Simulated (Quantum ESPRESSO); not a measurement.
# Electron bands of HfO₂

HfO₂ (space group Fm3̄m, No. 225), with a = 5.029 Å. These bands were calculated in Quantum ESPRESSO with the PBEsol functional (a plane-wave cutoff of 612 eV and 6 × 6 × 6 k-points). Dots are the computed points. Zero is the top of the valence band.

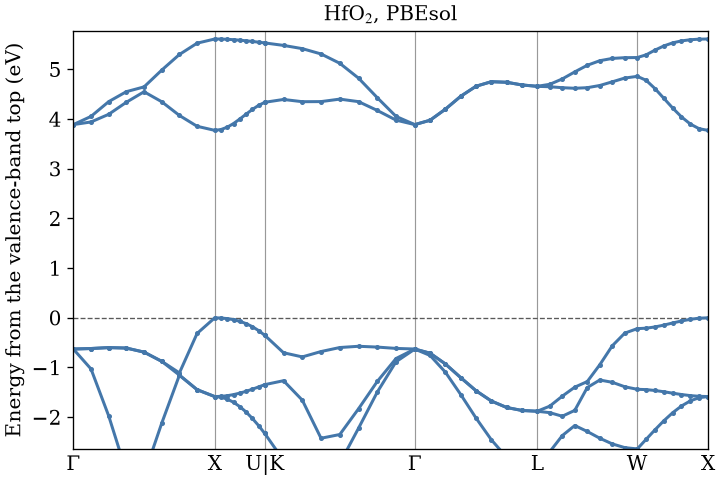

**Where on the path does the valence band peak?** At X.

**Where does the lowest empty state lie?** At X.

**Is the gap on this path direct, and how large is it?** Direct, 3.77 eV.

PBEsol as a rule gives too small a gap, so the measured one is probably larger. The run leaves out spin–orbit coupling, which for Hf splits and shifts bands noticeably. Pure HfO₂ takes this form only at high temperature.

Measured cost: 3.4 s on 4 MPI ranks of Arm Neoverse V1, shared host (Quantum ESPRESSO's pw.x, bands at fixed density, PBEsol, HfO2, 3 atoms, cutoff 45 Ry). The earlier runs whose files it reads are not counted.

[This study's Quantum ESPRESSO runs used version 7.5.]
